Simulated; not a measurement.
# Optical absorption of CaF₂ by r²SCAN, PBE and LDA

Fluorite (CaF₂), cubic, space group Fm3̄m (No. 225); a = 5.462 Å. The same cell was run with r²SCAN, PBE and LDA on 10 × 10 × 10 k-points with the bands interpolated in between, from independent transitions between the bands. The plot shows ε₂.

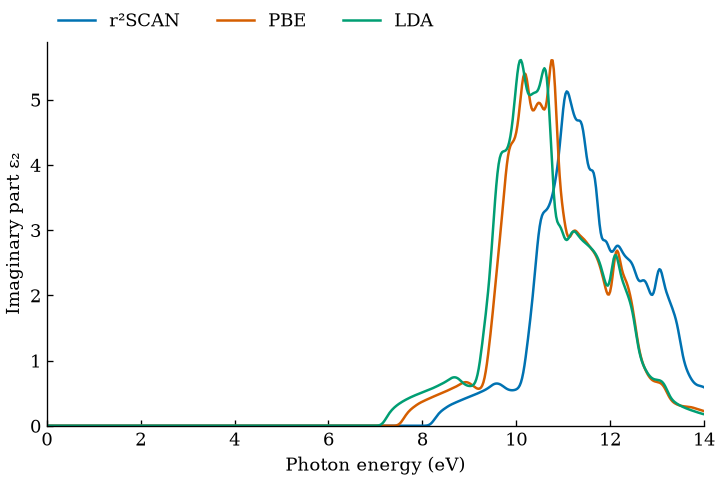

```
functional  smallest vertical gap (eV)    ε∞
    r²SCAN                        8.22  2.23
       PBE                        7.56  2.37
       LDA                        7.18  2.44
```

r²SCAN opens the widest vertical gap, 8.22 eV, 1.04 eV more than LDA, and has the lowest ε∞. The attraction between electron and hole is left out; with a gap this wide it binds excitons that shape the first part of a measured spectrum. Local fields are left out. With r²SCAN the smallest gap of all, 7.96 eV, is indirect; the weak absorption that sets in there needs phonons and is missing here. All of these functionals as a rule give too small a gap.

Unless a measurement is named, the values are calculated.

Wall times of the underlying runs (SCF, optical response and bands, CaF2, 3 atoms, k-mesh 7×7×7, dense mesh 10×10×10), all on 4 threads of Arm Neoverse N1, shared host:

| level | cutoff | wall time |
| --- | --- | --- |
| LDA | 420 eV | 22 s |
| r2SCAN | 500 eV | 17 s |
| PBE | 420 eV | 8.7 s |
